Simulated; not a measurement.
# TiO2 (Anatase): convergence and level of theory in optics, part 2 of 2

Settings are changed, step by step, from a base run on TiO2 (Anatase).

unnamed code; DFT, PBE, plane-wave PAW, default files, scalar-relativistic, independent-particle optical response without local fields.

So far, electronic dielectric constant ε∞, mean over x, y and z (by symmetry where fewer were run): step 2 (spectrum, PBE, no local fields) 6.80; step 6 (static response with local fields, r2SCAN) 6.02.

**7. Hybrid HSE06**

With a share of exact exchange the empty bands move up; the electron-hole attraction is still left out at this level.

This step: DFT, HSE06, plane-wave PAW, default files, scalar-relativistic, independent-particle optical response without local fields (unnamed code).

input.yaml

```yaml
crystal:
  lattice:
    - [-1.8921, 1.8921, 4.7573]
    - [1.8921, -1.8921, 4.7573]
    - [1.8921, 1.8921, -4.7573]
  atoms:
    - { symbol: Ti, position: [0.75, 0.25, 0.5] }
    - { symbol: Ti, position: [0.0, 0.0, 0.0] }
    - { symbol: O, position: [0.7919, 0.7919, 0.0] }
    - { symbol: O, position: [0.5419, 0.0419, 0.5] }
    - { symbol: O, position: [0.9581, 0.4581, 0.5] }
    - { symbol: O, position: [0.2081, 0.2081, 0.0] }
kpoints:
  mp_grid: { grid: [6, 6, 6] }
scf:
  occupations: { method: fixed }
  n_extra_bands: 20
hamiltonian:
  xc: hse06
  pseudopotentials: { kind: paw }
output:
  optics:
    e_range: [0, 15]
    de: 0.05
    sigma: 0.2
    nscf_kmesh: { grid: [8, 8, 8] }
    bands: scf
```

The run is started by

```bash
$ dft run input.yaml --threads 4 --pin off --max-ram 8192MiB --backend cpu --events-out ev --progress --plain --runs-dir out
```

Numbers of over 12 decimals in the logs are rounded to 6 here.

Output:

```text
basis.fft_grid_basis auto: the FFT boxes are laid along the combinations [[1, 0, 1], [0, 1, 1], [0, 0, 1]] of the cell's own vectors, 3.784, 3.784 and 5.458 Å long. The dense box has 27×27×40 points. Along the cell's own vectors, as sized, it would have 40×40×40, 2.19 times as many. Of the 16 symmetry operations that the crystal satisfies within crystal.symmetry.tolerance (time reversal apart; of a slab, those that k [...]
scf.n_extra_bands = 20 over 24 filled bands (N_el = 48.0): the run solves 44 bands
Engine: dft, aarch64-unknown-linux-gnu
Pseudopotentials: kind: paw
Pseudopotential: Ti, paw, valence charge 12, recommended cutoff 420 eV (normal), Ti.paw
Pseudopotential: O, paw, valence charge 6, recommended cutoff 420 eV (normal), O.paw
Functional definition: HSE06
  parameter a = 0.25
  parameter omega = 0.11/bohr
  exchange = pbe_x - a*pbe_x_sr(omega) + a*exact_x_sr(omega)
  correlation = pbe_c
davidson cushion auto → on  (no smearing: the cushion is to keep the highest requested band from converging to the state above it; pin scf.eigensolver.cushion to override)
Crystal: 6 atoms, lattice volume = 68.125 Å³
Basis set: ecut = 420 eV, 1315 PW (Γ), FFT grids on a1+a3, a2+a3, a3
Bands: 44, of which v1, the nominal top of the filled ones, is band 24 counted from 1 (23 counted from 0)
Symmetry: 16 space group operations
Space group: I41/amd (ITA 141), of the structure as read, at distance tolerance 4.1e-5 Å
k-points: 30 of 216
Non-local potential: Ti, projectors of the file, l = 0: 3, l = 1: 2, l = 2: 3, l = 3: 1
Non-local potential: O, projectors of the file, l = 0: 2, l = 1: 2, l = 2: 1
PAW form: soft (Blöchl's): semilocal exchange-correlation on the pseudo side does not see the compensation charge
PAW frozen core: Ti, regenerated for the run's functional, and the local potential with it (the file was generated under x = pbe(κ = 0.804, μ = 0.219515), c = pbe(β = 0.066725))
PAW frozen core: O, regenerated for the run's functional, and the local potential with it (the file was generated under x = pbe(κ = 0.804, μ = 0.219515), c = pbe(β = 0.066725))
PAW one-centre angular grid: Ti, 590 points (default); XC on 64 Gauss nodes
PAW one-centre angular grid: O, 110 points (default); XC on 96 Gauss nodes
Initial density: superposition of atomic densities (neutral atoms: chi_scale 0, normalization atom), corrected by the library's trained network
Initial wavefunctions: pseudopotential atomic-orbital guess
Functional: x = pbe(κ = 0.804, μ = 0.219515), c = pbe(β = 0.066725), warm-up for x = pbe(κ = 0.804, μ = 0.219515) + 0.25 (exact − pbe) at short range (hse, ω = 0.207870 Å⁻¹), c = pbe(β = 0.066725); HSE06 as pw.x's `hse` composes it (authors' and Libxc's form: `xc: wpbeh`)
SCF iter   1: F=—  HF=-7277.479374 eV  |F-HF|=—  |Δ(HF+E_count)|=         —  Δρ=3.53e-3  dr2=3.62e-3  ethr=1.77e-3  ⟨swp⟩=8.5  Hψ=6349  notcnv=0
[...]
SCF iter   5: F=—  HF=-7276.007348 eV  |F-HF|=—  |Δ(HF+E_count)|=   1.88e-3  Δρ=8.58e-4  dr2=2.05e-4  ethr=2.13e-6  ⟨swp⟩=4.0  Hψ=3759  notcnv=0
SCF iter   6: F=-7276.007741 eV  HF=-7276.007765 eV  |F-HF|=2.38e-5  |Δ(HF+E_count)|=   4.16e-4  Δρ=3.33e-4  dr2=3.42e-5  ethr=3.15e-7  ⟨swp⟩=3.0  Hψ=3295  notcnv=0
SCF 2 stopped early in 6 iterations: F = -7276.007741 eV  dr2 = 3.42e-5
  greatest PAW one-centre occupation: 1.000 electrons in one spin orbital (limit 2), on the Ti atom at site 1 (counted from 0), in its partial waves of l = 0
hybrid outer 1: dexx = +4.277e-2 eV, tail = 1.87e-4 eV
Exchange kernel: α = 0.2500, screened, ω = 0.2079 Å⁻¹, Wigner–Seitz truncation, v(0) = 1046.7034 eV·Å³, q-mesh 6×6×6, nearest image of the exchange supercell L = 22.71 Å, pair-density grid 24×24×32, without the augmentation charges, whose exchange is taken in its separable form by FFT convolution over the k-point mesh (the finest that the files' search goes to), smooth part of the exact exchange by density-matrix convolution
Frozen-core exchange: fock
[...]
preconditioner: auto → none  [insulator: Δε(μ)=3.665 eV  Ē_g=18.444 eV  n_scr=14 (ndim 8)  ℏωp=25.4 eV  f_vac=0.104]
SCF iter   2: F=—  HF=-7276.006380 eV  |F-HF|=—  |Δ(HF+E_count)|=   3.33e-6  Δρ=5.56e-5  dr2=6.83e-7  ethr=4.02e-9  ⟨swp⟩=4.0  Hψ=4400  notcnv=0
SCF iter   3: F=—  HF=-7276.006380 eV  |F-HF|=—  |Δ(HF+E_count)|=   7.78e-8  Δρ=2.48e-5  dr2=9.97e-8  ethr=1.17e-9  ⟨swp⟩=2.0  Hψ=2910  notcnv=0
iter 4 solved again at ethr=8.86e-12 eV; its pass at ethr=2.01e-10 eV (dr2=4.25e-9 eV) is discarded
SCF iter   4: F=—  HF=-7276.006380 eV  |F-HF|=—  |Δ(HF+E_count)|=   4.93e-8  Δρ=3.60e-6  dr2=4.72e-9  ethr=8.86e-12  ⟨swp⟩=3.0  Hψ=6734  notcnv=0
SCF iter   5: F=-7276.006380 eV  HF=-7276.006380 eV  |F-HF|=7.99e-10  |Δ(HF+E_count)|=   1.48e-9  Δρ=1.06e-6  dr2=1.49e-9  ethr=8.53e-12  ⟨swp⟩=3.0  Hψ=3779  notcnv=0
SCF 3 stopped early in 5 iterations: F = -7276.006380 eV  dr2 = 1.49e-9
hybrid outer 2: dexx = +2.920e-6 eV, tail = 4.60e-8 eV, Δε = 7.07e-3 eV (about 1.30e-4 eV left of the loop's levels)
Exchange kernel: α = 0.2500, screened, ω = 0.2079 Å⁻¹, Wigner–Seitz truncation, v(0) = 1046.7034 eV·Å³, q-mesh 6×6×6, nearest image of the exchange supercell L = 22.71 Å, pair-density grid 24×24×32, without the augmentation charges, whose exchange is taken in its separable form by FFT convolution over the k-point mesh (the finest that the files' search goes to), smooth part of the exact exchange by density-matrix convolution
Frozen-core exchange: fock
SCF iter   1: F=—  HF=-7276.006379 eV  |F-HF|=—  |Δ(HF+E_count)|=         —  Δρ=2.75e-6  dr2=6.27e-9  ethr=4.79e-10  ⟨swp⟩=3.1  Hψ=2975  notcnv=0
iter 2 solved again at ethr=1.00e-12 eV; its pass at ethr=1.21e-11 eV (dr2=5.37e-11 eV) is discarded
SCF iter   2: F=—  HF=-7276.006379 eV  |F-HF|=—  |Δ(HF+E_count)|=   1.22e-9  Δρ=5.98e-7  dr2=1.90e-10  ethr=1.18e-12 (applied; sched 1.00e-12)  ⟨swp⟩=2.0  Hψ=6321  notcnv=0
SCF iter   3: F=—  HF=-7276.006379 eV  |F-HF|=—  |Δ(HF+E_count)|=   1.11e-9  Δρ=2.05e-7  dr2=2.62e-11  ethr=1.52e-12 (applied; sched 1.00e-12)  ⟨swp⟩=3.4  Hψ=3482  notcnv=0
SCF iter   4: F=-7276.006379 eV  HF=-7276.006379 eV  |F-HF|=1.82e-12  |Δ(HF+E_count)|=  4.55e-12  Δρ=3.50e-8  dr2=2.24e-12  ethr=1.17e-12 (applied; sched 1.00e-12)  ⟨swp⟩=2.0  Hψ=2910  notcnv=0
SCF 4 converged in 4 iterations: F = -7276.006379 eV  dr2 = 2.24e-12
hybrid outer 3: dexx = +1.305e-9 eV, tail = 1.65e-11 eV, Δε = 1.07e-4 eV (about 2.51e-6 eV left of the loop's levels)
NSCF: frozen V_eff on 59 k-points
```

It took 31 min on 4 threads of Arm Neoverse V1, shared host; peak memory 3 GiB.

Reading the cycles: dr2 is the Hartree energy of the density residual (eV), the measure of convergence; HF is the Harris–Foulkes estimate of the energy, which meets the free energy F at convergence.

The run was cut off at the time limit after its SCF cycle had converged; no result of it is taken.

**8. The ladder**

Missteps, static runs and runs along another axis are left out of this table.

Times are for 4 threads of Arm Neoverse V1, shared host. The series side by side:

```csv
no.,run,"electronic dielectric constant ε∞, mean over x, y and z (by symmetry where fewer were run)","main peak of Im epsilon, first axis (eV)","absorption onset, first axis (α over 10⁴ cm⁻¹, or the direct gap if that lies higher) (eV)",time,memory (GiB)
1,spectrum,6.804,3.765,2.464,38 s,1.9
2,functional r2SCAN,6.057,4.583,2.859,75 s,2.2
3,functional LDA,7.025,4.128,2.366,38 s,1.9
4,functional PBEsol,6.905,3.756,2.421,39 s,1.9
```

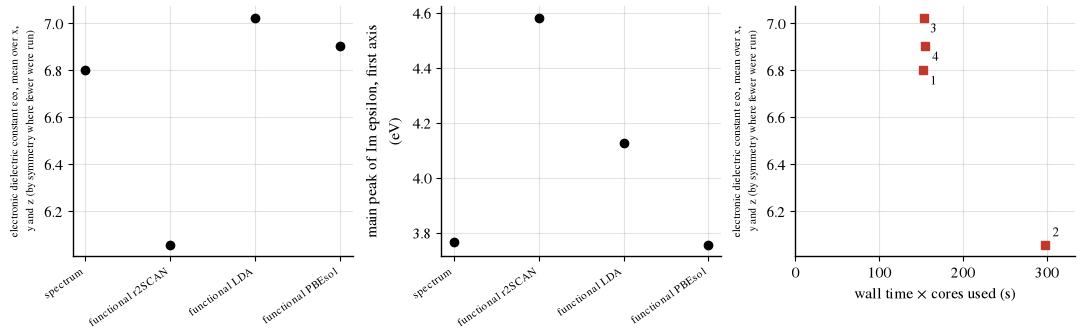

The series as plots; the last panel sets the first result against cost, with the runs numbered as in the table.

**9. Summary of results**

```yaml
electronic_dielectric_constant_eps_infinity_mean_over_x_y_and_z_by_symmetry_where_fewer_were_run_independent_particles: 6.80
absorption_onset_first_axis_alpha_over_1e4_cm_minus1_or_the_direct_gap_if_that_lies_higher: 2.46 eV
main_peak_of_im_epsilon_first_axis: 3.76 eV
photocurrent_from_vertical_transitions_in_a_film_500_nm_thick_on_a_perfect_mirror_two_passes_am1p5g_no_front_reflection_all_carriers_collected: 6.63 mA/cm²
electronic_dielectric_constant_eps_infinity_mean_over_x_y_and_z_by_symmetry_where_fewer_were_run_static_response_with_local_fields_r2scan: 6.02
```

In words: ε∞ moves most in “functional r2SCAN” (-11 %), “functional LDA” (+3 %) and “functional PBEsol” (+1 %). Lines 0.1 eV wide carry a tail of absorption under the direct gap, past the threshold already at 2.41 eV. Across the runs of step 8 the electronic dielectric constant ε∞, mean over x, y and z (by symmetry where fewer were run) runs from 6.06 (functional r2SCAN) to 7.03 (functional LDA), while the wall time spans a factor of 2.0. In the base spectrum excitons and phonon-assisted transitions are missing, and so are local fields; PBE gaps are as a rule too small, which pulls the onset down and ε∞ up. In the base run ε includes the program's bounded estimate of what the bands above those summed add. Besides steps told in other documents, this task had 1 step that ran out of time; those not told in a step above aren't shown.

[Logs are printed without paths, hosts, clocks, repeated set-up lines and the standing remarks that a program may print on its own settings, such as how far it seeks lower states.]

[Hosts, paths, dates, database ids (printed as entryN), source tags and the programs' standing remarks are cut or masked in the printed files.]
